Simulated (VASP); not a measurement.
# ZrO₂: density of states by element and shell

ZrO₂ in the monoclinic space group P2₁/c, a = 5.148 Å, b = 5.248 Å, c = 5.315 Å and β = 99.3°. Computed with rev-vdW-DF2 in VASP (8 × 8 × 8 k-points). The curves are smoothed (Gaussian, σ = 0.1 eV). Projections count the spheres around the atoms, so they don't add up to the total; percentages are shares of the projected part. Zero is the top of the valence band.

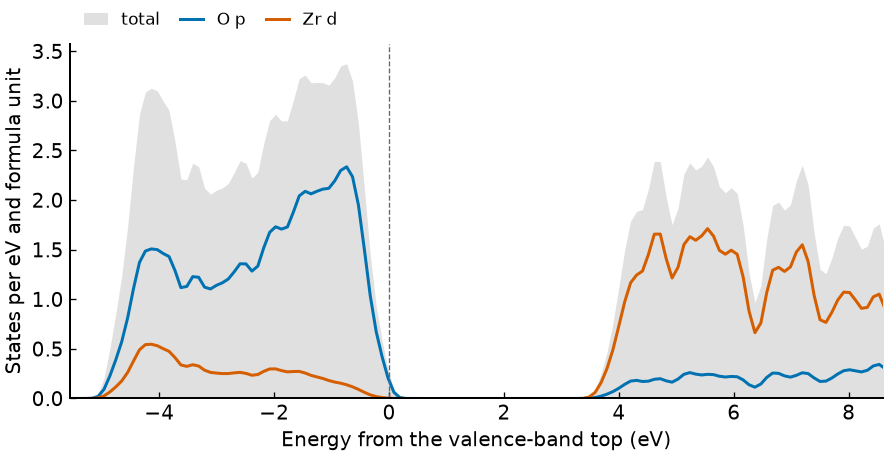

**What are the highest filled states made of?** Almost purely O p (92 %), counted over the uppermost 1 eV.

**Read off the gap.** About 3.6 eV.

**What are the lowest empty states made of?** Mainly Zr d (87 %) with O p (12 %), counted over 1.5 eV from the edge.

rev-vdW-DF2 as a rule gives too small a gap.

Measured cost: 2.5 min on 8 MPI ranks of AMD EPYC 9R45 (Zen 5), shared host (VASP, SCF and DOS, rev-vdW-DF2, ZrO2, 12 atoms, k-mesh 8×8×8, cutoff 520 eV).
